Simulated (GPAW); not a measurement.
Two runs for the O K edge of atom 3 in AlWO4 (Cmmm). Run A: GPAW, LDA, excited-electron core hole (neutral cell), 12-atom cell with 5.4 Å between holes, 5×5×5 k points, dipole transitions, Gaussian full width 0.9 eV up to 4 eV, rising linearly to 3.5 eV at 25 eV, without spin-orbit coupling. Run B differs in one choice.

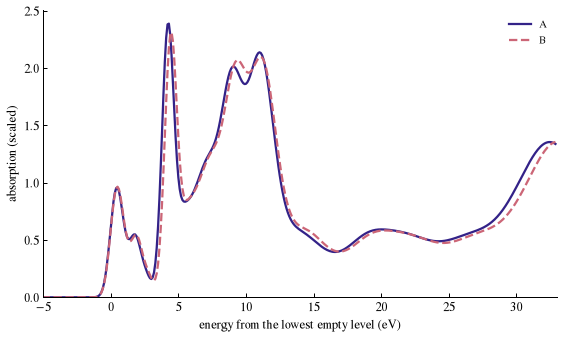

Energy from the lowest empty level; intensity scaled to a mean of 1 over the first 20 eV.

What was changed?
a) the broadening
b) the k mesh of the field
c) the k mesh of the spectrum
d) the volume of the cell

(d): run B changes the volume scale from 1 to 0.97. The scaled spectrum changes by 12 % r.m.s. The highest intensity below 16 eV goes from 4.3 eV (2.39) to 4.5 eV (2.31). Other settings could leave a like mark; this is the one that was changed.

What the underlying runs cost (GPAW, LDA, AlWO4, cutoff 500 eV), all on 2 MPI ranks of Arm Neoverse V2, shared host:

| run | atoms | k-mesh | spectrum's k-mesh | empty bands | core hole | wall time |
| --- | --- | --- | --- | --- | --- | --- |
| SCF | 6 | 6×6×9 | – | – | – | 23 s |
| core-level spectrum | 12 | 4×4×4 | 5×5×5 | 84 | XCH | 2.3 min |
| core-level spectrum | 12 | 4×4×4 | 5×5×5 | 82 | XCH | 2.3 min |

[Hosts, paths, dates, database ids (printed as entryN), source tags and the programs' standing remarks are cut or masked in the printed files.]

[Lists of maxima count a maximum above −3 eV only where it reaches 4 % of the highest in the window and stands out from its surroundings by 2 % of it (1.5 % where it reaches 55 %); shoulders and weaker maxima are passed over, and of the rest the first, up to two pre-edge ones and the few strongest are named.]
